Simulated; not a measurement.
# MgO (Fm-3m): B_O, q = +1

Aim: the structure, spin and electronic states of B_O in MgO (Fm-3m) with charge +1. The model is a cell of 54 host atoms with 1 O taken out and 1 B put in.

Method: plane-wave PAW DFT, r2SCAN; relaxation and single points of a defect supercell at fixed charge in a uniform background.

### Step 1. Starting point

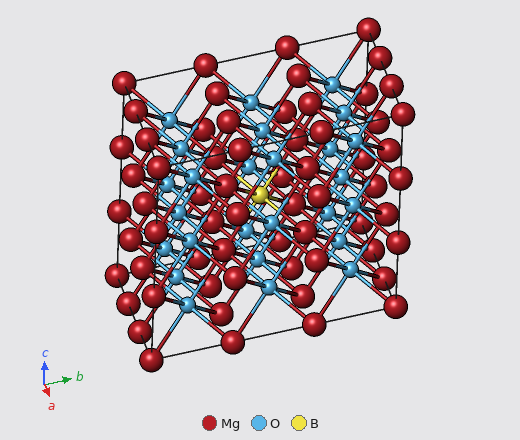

The starting structure, seen slightly off an axis (magnesium red, oxygen blue, boron yellow). Bonds to atoms that aren't drawn are left out. Some periodic images of atoms are drawn too.

The cell holds 54 atoms: 27 Mg, 26 O and 1 B. Its edges and angles: a = 8.925 Å, b = 8.925 Å, c = 8.925 Å, α = 60.0°, β = 60.0°, γ = 60.0°. It derives from MgO (space group Fm-3m). Nearest the centre at fractional (0.500, 0.500, 0.500): B28 at 0.00 Å, Mg51 at 2.10 Å, Mg47 at 2.10 Å, Mg35 at 2.10 Å, Mg45 at 2.10 Å, Mg29 at 2.10 Å, Mg33 at 2.10 Å, O30 at 2.98 Å. The cell carries charge +1.

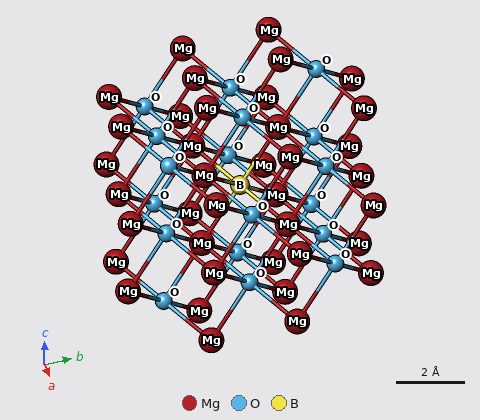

The atoms within 5 Å of the centre.

The host's dielectric constants go in as inputs: 3.24 for the electrons alone, 10.37 with the ions, from a response run on this crystal (DFPT, PBEsol) at that run's own cell.

The cell's shortest repeat is 8.9 Å.

### Step 2. Relaxing the atoms, r2SCAN

Random displacements of about 0.05 Å break the site symmetry at the start, so that the relaxation can reach a distorted minimum if there is one. Forces are taken at one point at (¼, ¼, ¼). The cell holds 1 electron fewer than the neutral one, with a uniform background that keeps it neutral on the whole.

A first try with fixed occupations did not converge (60 cycles in all, 43 s). This run has a Fermi–Dirac width of 0.01 eV.

qp1.relax_smeared/input.yaml

```yaml
crystal:
  lattice:
    - [0.0, 6.31124291, 6.31124291]
    - [6.31124291, 0.0, 6.31124291]
    - [6.31124291, 6.31124291, 0.0]
  atoms:
    - { symbol: Mg, position: [0.0, 0.0, 0.0] }
    - { symbol: O, position: [0.16666667, 0.16666667, 0.16666667] }
    - { symbol: Mg, position: [0.0, 0.0, 0.33333333] }
    - { symbol: O, position: [0.16666667, 0.16666667, 0.5] }
    - { symbol: Mg, position: [0.0, 0.0, 0.66666667] }
    - { symbol: O, position: [0.16666667, 0.16666667, 0.83333333] }
    - { symbol: Mg, position: [0.0, 0.33333333, 0.0] }
    - { symbol: O, position: [0.16666667, 0.5, 0.16666667] }
    - { symbol: Mg, position: [0.0, 0.33333333, 0.33333333] }
    - { symbol: O, position: [0.16666667, 0.5, 0.5] }
    - { symbol: Mg, position: [0.0, 0.33333333, 0.66666667] }
    - { symbol: O, position: [0.16666667, 0.5, 0.83333333] }
    - { symbol: Mg, position: [0.0, 0.66666667, 0.0] }
    - { symbol: O, position: [0.16666667, 0.83333333, 0.16666667] }
    - { symbol: Mg, position: [0.0, 0.66666667, 0.33333333] }
    - { symbol: O, position: [0.16666667, 0.83333333, 0.5] }
    - { symbol: Mg, position: [0.0, 0.66666667, 0.66666667] }
    - { symbol: O, position: [0.16666667, 0.83333333, 0.83333333] }
    - { symbol: Mg, position: [0.33333333, 0.0, 0.0] }
    - { symbol: O, position: [0.5, 0.16666667, 0.16666667] }
    - { symbol: Mg, position: [0.33333333, 0.0, 0.33333333] }
    - { symbol: O, position: [0.5, 0.16666667, 0.5] }
    - { symbol: Mg, position: [0.33333333, 0.0, 0.66666667] }
    - { symbol: O, position: [0.5, 0.16666667, 0.83333333] }
    - { symbol: Mg, position: [0.33333333, 0.33333333, 0.0] }
    - { symbol: O, position: [0.5, 0.5, 0.16666667] }
    - { symbol: Mg, position: [0.33333333, 0.33333333, 0.33333333] }
    - { symbol: B, position: [0.5, 0.5, 0.5] }
    - { symbol: Mg, position: [0.33333333, 0.33333333, 0.66666667] }
    - { symbol: O, position: [0.5, 0.5, 0.83333333] }
    - { symbol: Mg, position: [0.33333333, 0.66666667, 0.0] }
    - { symbol: O, position: [0.5, 0.83333333, 0.16666667] }
    - { symbol: Mg, position: [0.33333333, 0.66666667, 0.33333333] }
    - { symbol: O, position: [0.5, 0.83333333, 0.5] }
    - { symbol: Mg, position: [0.33333333, 0.66666667, 0.66666667] }
    - { symbol: O, position: [0.5, 0.83333333, 0.83333333] }
    - { symbol: Mg, position: [0.66666667, 0.0, 0.0] }
    - { symbol: O, position: [0.83333333, 0.16666667, 0.16666667] }
    - { symbol: Mg, position: [0.66666667, 0.0, 0.33333333] }
    - { symbol: O, position: [0.83333333, 0.16666667, 0.5] }
    - { symbol: Mg, position: [0.66666667, 0.0, 0.66666667] }
    - { symbol: O, position: [0.83333333, 0.16666667, 0.83333333] }
    - { symbol: Mg, position: [0.66666667, 0.33333333, 0.0] }
    - { symbol: O, position: [0.83333333, 0.5, 0.16666667] }
    - { symbol: Mg, position: [0.66666667, 0.33333333, 0.33333333] }
    - { symbol: O, position: [0.83333333, 0.5, 0.5] }
    - { symbol: Mg, position: [0.66666667, 0.33333333, 0.66666667] }
    - { symbol: O, position: [0.83333333, 0.5, 0.83333333] }
    - { symbol: Mg, position: [0.66666667, 0.66666667, 0.0] }
    - { symbol: O, position: [0.83333333, 0.83333333, 0.16666667] }
    - { symbol: Mg, position: [0.66666667, 0.66666667, 0.33333333] }
    - { symbol: O, position: [0.83333333, 0.83333333, 0.5] }
    - { symbol: Mg, position: [0.66666667, 0.66666667, 0.66666667] }
    - { symbol: O, position: [0.83333333, 0.83333333, 0.83333333] }
  host:
    repeats: [3, 3, 3]
    atoms:
      - { symbol: Mg, position: [0.0, 0.0, 0.0] }
      - { symbol: O, position: [0.5, 0.5, 0.5] }
total_charge: 1
basis:
  ecutwfc: 500
  xc_grid: 2
hamiltonian:
  xc: r2scan
  pseudopotentials: { kind: paw, paw: { folder: soft_1 } }
kpoints:
  mp_grid: { grid: [1, 1, 1], shift: [0.25, 0.25, 0.25] }
scf:
  occupations: { method: fermi_dirac, width: 0.01 }
  max_iter: 60
output:
  forces: true
  charged_corrections:
    epsilon: 3.24
    static_epsilon: 10.37
    defect_position: [0.5, 0.5, 0.5]
relax:
  f_tol: 0.02
  max_steps: 80
  random_displacement: { amplitude: 0.05, seed: 9866 }
checkpoint:
  write: "../qp1.relax_smeared.run"
  compress: false
  write_wavefunctions: true
  write_every: 100000
```

The run is started by

```
dft run input.yaml --threads 4 --pin off --max-ram 15073MiB --backend cpu --events-out ev --progress --plain --runs-dir out
```

Numbers of over 12 decimals in the logs are rounded to 6 here.

Output:

```text
[... repeated set-up lines and file paths are left out, and long positions are rounded to six places ...]
Engine: dft, aarch64-unknown-linux-gnu
Pseudopotentials: kind: paw
Pseudopotential: Mg, paw, valence charge 10, recommended cutoff 500 eV (meta_gga), soft_1/Mg.paw
Pseudopotential: O, paw, valence charge 6, recommended cutoff 500 eV (meta_gga), soft_1/O.paw
Pseudopotential: B, paw, valence charge 3, recommended cutoff 500 eV (meta_gga), soft_1/B.paw
Functional definition: r2SCAN
  parameter k0 = 0.174
  parameter k1 = 0.065
  parameter a1 = 4.9479
  exchange = r2scan_x(k0 = k0, k1 = k1, a1 = a1)
  correlation = r2scan_c
Crystal: 54 atoms, lattice volume = 502.776 Å³
Basis set: ecut = 500 eV, 12675 PW (Γ), exchange–correlation on 144×144×144 points (8 copies of the dense FFT grid, shifted against one another)
Bands: 268, of which v1, the nominal top of the filled ones, is band 214 counted from 1 (213 counted from 0)
Symmetry: 1 space group operations
k-points: 1
Non-local potential: Mg, projectors of the file, l = 0: 3, l = 1: 2, l = 2: 1
Non-local potential: O, projectors of the file, l = 0: 2, l = 1: 2, l = 2: 1
Non-local potential: B, projectors of the file, l = 0: 2, l = 1: 2, l = 2: 1
PAW form: soft (Blöchl's): semilocal exchange-correlation on the pseudo side does not see the compensation charge
PAW frozen core: Mg, regenerated for the run's functional (the file was generated under x = pbe(κ = 0.804, μ = 0.219515), c = pbe(β = 0.066725))
PAW frozen core: O, regenerated for the run's functional (the file was generated under x = pbe(κ = 0.804, μ = 0.219515), c = pbe(β = 0.066725))
PAW frozen core: B, regenerated for the run's functional (the file was generated under x = pbe(κ = 0.804, μ = 0.219515), c = pbe(β = 0.066725))
PAW one-centre angular grid: Mg, 302 points (default); XC on 224 Gauss nodes
PAW one-centre angular grid: O, 302 points (default); XC on 160 Gauss nodes
PAW one-centre angular grid: B, 302 points (default); XC on 223 of its mesh's 2233 points in the sphere
Initial density: superposition of atomic densities (chi_scale 0.1, normalization cell, long waves kept (reshape's long-wave potential 0.37 eV rms))
Initial wavefunctions: pseudopotential atomic-orbital guess
Functional: x = r2scan, c = r2scan; τ floored in thin density (d = 2e-4 eV/Å³)
SCF iter   1: F=—  HF=-67033.724437 eV  |F-HF|=—  |Δ(HF+E_count)|=         —  Δρ=9.82e-2  dr2=7.50e1  dr2_τ=2.26e0  ethr=3.10e-3  ⟨swp⟩=5.0  Hψ=910  notcnv=0  defer=42
preconditioner: auto → Resta (q_TF=auto, 2.656 Å⁻¹)  ε∞=3.2  [insulator: Δε(μ)=0.257 eV  Ē_g=16.384 eV  σ=0.010 eV  W_gap=1.00  n_scr=168 (ndim 8)  ℏωp=24.1 eV  f_vac=0.000  D(μ)=0.00/eV (n_scr^D=0)  ε∞_Penn≈3.2]
SCF iter   2: F=—  HF=-67037.754224 eV  |F-HF|=—  |Δ(HF+E_count)|=    4.03e0  Δρ=5.24e-2  dr2=1.58e1  dr2_τ=1.47e0  ethr=3.10e-3  ⟨swp⟩=3.0  Hψ=514  notcnv=0  defer=44
SCF iter   3: F=—  HF=-67037.989432 eV  |F-HF|=—  |Δ(HF+E_count)|=   2.35e-1  Δρ=3.12e-2  dr2=4.29e0  dr2_τ=1.74e-1  ethr=3.10e-3  ⟨swp⟩=2.0  Hψ=399  notcnv=0  defer=44
SCF iter   4: F=—  HF=-67039.544958 eV  |F-HF|=—  |Δ(HF+E_count)|=    1.56e0  Δρ=2.68e-2  dr2=3.25e0  dr2_τ=1.40e-1  ethr=1.00e-3  ⟨swp⟩=2.0  Hψ=399  notcnv=0  defer=44
SCF iter   5: F=—  HF=-67039.448743 eV  |F-HF|=—  |Δ(HF+E_count)|=   9.62e-2  Δρ=1.45e-2  dr2=9.11e-1  dr2_τ=2.02e-2  ethr=7.59e-4  ⟨swp⟩=2.0  Hψ=320  notcnv=0  defer=44
SCF iter   6: F=—  HF=-67039.466417 eV  |F-HF|=—  |Δ(HF+E_count)|=   1.77e-2  Δρ=1.29e-2  dr2=7.92e-1  dr2_τ=2.18e-2  ethr=2.13e-4  ⟨swp⟩=2.0  Hψ=314  notcnv=0  defer=44
SCF iter   7: F=—  HF=-67039.466199 eV  |F-HF|=—  |Δ(HF+E_count)|=   2.17e-4  Δρ=1.62e-2  dr2=1.17e0  dr2_τ=2.10e-2  ethr=1.85e-4  ⟨swp⟩=2.0  Hψ=314  notcnv=0  defer=44
SCF iter   8: F=—  HF=-67039.437463 eV  |F-HF|=—  |Δ(HF+E_count)|=   2.87e-2  Δρ=7.48e-3  dr2=2.53e-1  dr2_τ=4.86e-3  ethr=1.85e-4  ⟨swp⟩=2.0  Hψ=312  notcnv=0  defer=44
SCF iter   9: F=—  HF=-67039.433891 eV  |F-HF|=—  |Δ(HF+E_count)|=   3.57e-3  Δρ=3.77e-3  dr2=6.58e-2  dr2_τ=1.81e-3  ethr=5.90e-5  ⟨swp⟩=2.0  Hψ=231  notcnv=0  defer=44
SCF iter  10: F=—  HF=-67039.434158 eV  |F-HF|=—  |Δ(HF+E_count)|=   2.67e-4  Δρ=3.50e-3  dr2=5.15e-2  dr2_τ=1.31e-3  ethr=1.54e-5  ⟨swp⟩=2.0  Hψ=314  notcnv=0  defer=44
SCF iter  11: F=—  HF=-67039.434176 eV  |F-HF|=—  |Δ(HF+E_count)|=   1.79e-5  Δρ=2.29e-3  dr2=2.24e-2  dr2_τ=2.87e-4  ethr=1.20e-5  ⟨swp⟩=2.0  Hψ=227  notcnv=0  defer=44
SCF iter  12: F=—  HF=-67039.434289 eV  |F-HF|=—  |Δ(HF+E_count)|=   1.13e-4  Δρ=1.50e-3  dr2=1.03e-2  dr2_τ=3.11e-4  ethr=5.23e-6  ⟨swp⟩=1.0  Hψ=224  notcnv=0  defer=44
SCF iter  13: F=—  HF=-67039.434220 eV  |F-HF|=—  |Δ(HF+E_count)|=   6.87e-5  Δρ=9.88e-4  dr2=4.42e-3  dr2_τ=6.45e-5  ethr=2.41e-6  ⟨swp⟩=1.0  Hψ=224  notcnv=0  defer=44
SCF iter  14: F=—  HF=-67039.434815 eV  |F-HF|=—  |Δ(HF+E_count)|=   5.95e-4  Δρ=3.36e-4  dr2=4.87e-4  dr2_τ=1.11e-5  ethr=1.03e-6  ⟨swp⟩=1.0  Hψ=224  notcnv=0  defer=44
SCF iter  15: F=—  HF=-67039.434850 eV  |F-HF|=—  |Δ(HF+E_count)|=   3.47e-5  Δρ=2.82e-4  dr2=3.75e-4  dr2_τ=7.90e-6  ethr=1.14e-7  ⟨swp⟩=2.0  Hψ=304  notcnv=0  defer=44
SCF iter  16: F=—  HF=-67039.434847 eV  |F-HF|=—  |Δ(HF+E_count)|=   2.92e-6  Δρ=1.01e-4  dr2=4.76e-5  dr2_τ=4.00e-7  ethr=8.75e-8  ⟨swp⟩=1.0  Hψ=224  notcnv=0  defer=44
SCF iter  17: F=-67039.434844 eV  HF=-67039.434848 eV  |F-HF|=4.21e-6  |Δ(HF+E_count)|=   7.85e-7  Δρ=4.45e-5  dr2=9.19e-6  dr2_τ=3.23e-7  ethr=2.34e-9  ⟨swp⟩=2.0  Hψ=684  notcnv=0
SCF 1 converged in 17 iterations: F = -67039.434844 eV  dr2 = 9.19e-6
  greatest PAW one-centre occupation: 1.000 electrons in one spin orbital (limit 2), on the Mg atom at site 32 (counted from 0), in its partial waves of l = 0
relax step   1: F+E_penalty+E_count = -67039.43484360 eV  Δ(F+E_penalty+E_count) = +0.000e0 eV  max|allowed force component| = 3.904e0 eV/Å  Δτ_max = 0.0000 Å  (17 SCF iters, dr2 threshold 1.00e-5 eV, accepted)
[... the SCF cycles and remarks between the steps are left out from here to the last step ...]
relax step   2: F+E_penalty+E_count = -67041.21093869 eV  Δ(F+E_penalty+E_count) = -1.776e0 eV  max|allowed force component| = 1.440e0 eV/Å  Δτ_max = 0.1207 Å  (13 SCF iters, dr2 threshold 1.00e-4 eV, accepted)
relax step   3: F+E_penalty+E_count = -67041.82776193 eV  Δ(F+E_penalty+E_count) = -6.168e-1 eV  max|allowed force component| = 7.402e-1 eV/Å  Δτ_max = 0.2000 Å  (6 SCF iters, dr2 threshold 1.00e-4 eV, accepted)
relax step   4: F+E_penalty+E_count = -67041.96803662 eV  Δ(F+E_penalty+E_count) = -1.403e-1 eV  max|allowed force component| = 1.775e-1 eV/Å  Δτ_max = 0.0924 Å  (6 SCF iters, dr2 threshold 7.46e-5 eV, accepted)
relax step   5: F+E_penalty+E_count = -67042.00193150 eV  Δ(F+E_penalty+E_count) = -3.389e-2 eV  max|allowed force component| = 5.998e-2 eV/Å  Δτ_max = 0.0203 Å  (6 SCF iters, dr2 threshold 1.97e-6 eV, accepted)
relax step   6: F+E_penalty+E_count = -67042.00405136 eV  Δ(F+E_penalty+E_count) = -2.120e-3 eV  max|allowed force component| = 2.276e-2 eV/Å  Δτ_max = 0.0060 Å  (6 SCF iters, accepted)
relax step   7: F+E_penalty+E_count = -67042.00383248 eV  Δ(F+E_penalty+E_count) = +2.189e-4 eV  max|allowed force component| = 4.214e-2 eV/Å  Δτ_max = 0.0084 Å  (6 SCF iters, rejected (line search))
SCF iter   1: F=—  HF=-67042.003806 eV  |F-HF|=—  |Δ(HF+E_count)|=         —  Δρ=4.93e-4  dr2=8.77e-4  dr2_τ=1.61e-3  ethr=1.89e-6  ⟨swp⟩=6.0  Hψ=627  notcnv=0  defer=42
SCF iter   2: F=—  HF=-67042.003798 eV  |F-HF|=—  |Δ(HF+E_count)|=   8.46e-6  Δρ=2.16e-4  dr2=1.38e-4  dr2_τ=1.08e-5  ethr=2.05e-7  ⟨swp⟩=2.0  Hψ=389  notcnv=0  defer=44
SCF iter   3: F=—  HF=-67042.003845 eV  |F-HF|=—  |Δ(HF+E_count)|=   4.70e-5  Δρ=6.34e-5  dr2=1.32e-5  dr2_τ=1.58e-6  ethr=3.23e-8  ⟨swp⟩=2.0  Hψ=432  notcnv=0  defer=44
SCF iter   4: F=—  HF=-67042.004414 eV  |F-HF|=—  |Δ(HF+E_count)|=   5.69e-4  Δρ=2.25e-5  dr2=1.69e-6  dr2_τ=1.97e-7  ethr=3.10e-9  ⟨swp⟩=2.0  Hψ=432  notcnv=0  defer=44
SCF iter   5: F=-67042.004414 eV  HF=-67042.004414 eV  |F-HF|=4.07e-10  |Δ(HF+E_count)|=   2.91e-7  Δρ=4.91e-6  dr2=7.75e-8  dr2_τ=9.30e-9  ethr=2.34e-11  ⟨swp⟩=3.0  Hψ=919  notcnv=0
SCF 8 converged in 5 iterations: F = -67042.004414 eV  dr2 = 7.75e-8
relax step   8: F+E_penalty+E_count = -67042.00441439 eV  Δ(F+E_penalty+E_count) = -3.630e-4 eV  max|allowed force component| = 3.932e-3 eV/Å  Δτ_max = 0.0036 Å  (5 SCF iters, accepted)
NSCF: frozen V_eff on 1 k-points
the band table was solved once a step of the walk had ended and its energy, with any forces and stress, was formed, with the checks that follow a solve (970 applications of the Hamiltonian). They found nothing against the state; [...]
iter 1 solved again at ethr=1.81e-11 eV; its pass at ethr=3.10e-3 eV (dr2=7.76e-8 eV) is discarded
SCF iter   1: F=—  HF=-67042.004414 eV  |F-HF|=—  |Δ(HF+E_count)|=         —  Δρ=4.91e-6  dr2=7.76e-8  dr2_τ=9.31e-9  ethr=1.81e-11  ⟨swp⟩=1.0  Hψ=747  notcnv=0
SCF iter   2: F=-67042.004414 eV  HF=-67042.004414 eV  |F-HF|=8.98e-9  |Δ(HF+E_count)|=   1.14e-8  Δρ=2.55e-6  dr2=2.11e-8  dr2_τ=1.73e-9  ethr=1.81e-11  ⟨swp⟩=3.0  Hψ=694  notcnv=0
SCF 9 converged in 2 iterations: F = -67042.004414 eV  dr2 = 2.11e-8
NSCF: frozen V_eff on 1 k-points
the band table was solved once a step of the walk had ended and its energy, with any forces and stress, was formed, with the checks that follow a solve (788 applications of the Hamiltonian). They found nothing against the state; [...]
SCF converged after 2 iterations
Free energy (F): -67042.004414 eV
Harris-Foulkes:  -67042.004414 eV  (|F-HF|=8.98e-9)
Internal energy: -67042.004414 eV  (E = F + TS)
E sigma→0 (E₀):  -67042.004414 eV
Fermi energy:    10.144691 eV
--- Per-component energies (eV) ---
  E_band       = -8410.904063
  E_kinetic    = 6468.241229
  E_local      = -45976.616074  (includes V_loc(G=0)·N_el)
  E_nonlocal   = 6619.193759
  E_hartree    = 15369.418105
  E_xc         = -2615.109344
  E_vxc        = -3762.279542  (∫ρ·V_xc dr)
  E_paw        = -12581.233808  (= ΣΔE_a)
  E_vpaw       = -2737.598636  (= ΣTr[D̂ρ^β])
  E_aug_tail   = 0.006918  (compensation charges beyond the density's cutoff)
  E_vtau       = 239.311653  (kinetic-family band-sum trace: ∫τ·v_τ [+ j·A + Jᵃ·Aᵃ] dr)
  E_ewald      = -34324.348669
  E_core_change = -1.556529  (= ΣΔE_core)
  E_smearing   = -0.000000  (= −TS)
  E_closure    = 0.000000  (closes the sum)
  E_deformation_potential = 18.412095  (in the stress; not in F)
  Σ components = -67042.004414   (vs F -67042.004414, Δ=0.00e0)
--- Forces (eV/Å), atoms counted from 1 ---
  atom   1  Mg    -0.00189926     0.00134257    -0.00066932
  atom   2  O      0.00275669     0.00053148    -0.00072714
  [... 9 atoms left out ...]
  atom  12  O      0.00054348    -0.00145191     0.00024215
  [... 15 atoms left out ...]
  atom  28  B     -0.00033694    -0.00233944     0.00270755
  atom  29  Mg     0.00198260     0.00129921     0.00234641
  atom  30  O     -0.00116800    -0.00217276     0.00219998
  [... 1 atom left out ...]
  atom  32  O      0.00293374     0.00030111    -0.00056847
  atom  33  Mg    -0.00054231    -0.00084293    -0.00025367
  [... 1 atom left out ...]
  atom  35  Mg     0.00098092     0.00013846     0.00016048
  [... 9 atoms left out ...]
  atom  45  Mg    -0.00103295    -0.00032694     0.00110861
  [... 1 atom left out ...]
  atom  47  Mg    -0.00229849    -0.00042665    -0.00173898
  [... 3 atoms left out ...]
  atom  51  Mg    -0.00095630     0.00003542    -0.00011155
  [... 3 atoms left out ...]
  max |Σ_I F_I| component: 5.08e-3 eV/Å
--- Charged-cell corrections in eV (Makov–Payne, q = +1.000 e, ε = 10.370) ---
  F (periodic)     = -67042.004414  (uncorrected; the corrections below are reported, never added to it)
  E_corr1          = +0.252188  (monopole, q²α_M/2εL)
  F Makov-Payne    = -67041.752226  (F + E_corr1; no measured alignment; for a localised charge, not one spread in a band: unchecked)
  no potential alignment in this run, which stands beside a crystal: run the host's input off dft write-host-input, and read the two finished runs by dft place-levels (neither reads a slab, a wire or a sheet, whose cell leaves a vacuum)
--- Band table (eV) ---
  k-point 0: bands = ["-67.2673", "-67.2661", "-67.2653", "-67.2648", [... 260 left out ...] "21.1651", "21.2443", "21.4016", "21.4019"]
--- Relaxed structure (8 steps of the walk, 7 accepted, 0 SCFs on fresh bases) ---
  F+E_penalty+E_count = -67042.00441439 eV   max|allowed force component| = 3.932e-3 eV/Å
  atoms:
    - { symbol: Mg, position: [0.001022, -9.945217744246641e-5, 0.000901] }
    - { symbol: O, position: [0.166934, 0.165752, 0.166743] }
    [... 9 atoms left out ...]
    - { symbol: O, position: [0.174275, 0.499862, 0.827649] }
    [... 15 atoms left out ...]
    - { symbol: B, position: [0.500976, 0.499768, 0.501044] }
    - { symbol: Mg, position: [0.322315, 0.321190, 0.668022] }
    - { symbol: O, position: [0.502447, 0.501325, 0.839746] }
    [... 1 atom left out ...]
    - { symbol: O, position: [0.501040, 0.826697, 0.174036] }
    - { symbol: Mg, position: [0.322399, 0.667031, 0.322234] }
    [... 1 atom left out ...]
    - { symbol: Mg, position: [0.333860, 0.678551, 0.679547] }
    [... 9 atoms left out ...]
    - { symbol: Mg, position: [0.668141, 0.321264, 0.322221] }
    [... 1 atom left out ...]
    - { symbol: Mg, position: [0.679669, 0.332805, 0.679568] }
    [... 3 atoms left out ...]
    - { symbol: Mg, position: [0.679639, 0.678563, 0.333699] }
    [... 3 atoms left out ...]
```

Elapsed: 92 s, on 4 threads of Arm Neoverse V2, shared host; peak memory 1.5 GiB; 5.9 min of CPU time.

(Part 1 of 2 ends here.)

[Logs are printed without paths, hosts, clocks, repeated set-up lines and the standing remarks that a program may print on its own settings, such as how far it seeks lower states.]

[Hosts, paths, dates, database ids (printed as entryN), source tags and the programs' standing remarks are cut or masked in the printed files.]

[A defect's name tells the site on which it was built; relaxed atoms can leave that site.]

[For some hosts the program warned that the k-mesh of the response run may be too coarse for force constants and the static dielectric constant; such warnings are not shown here.]
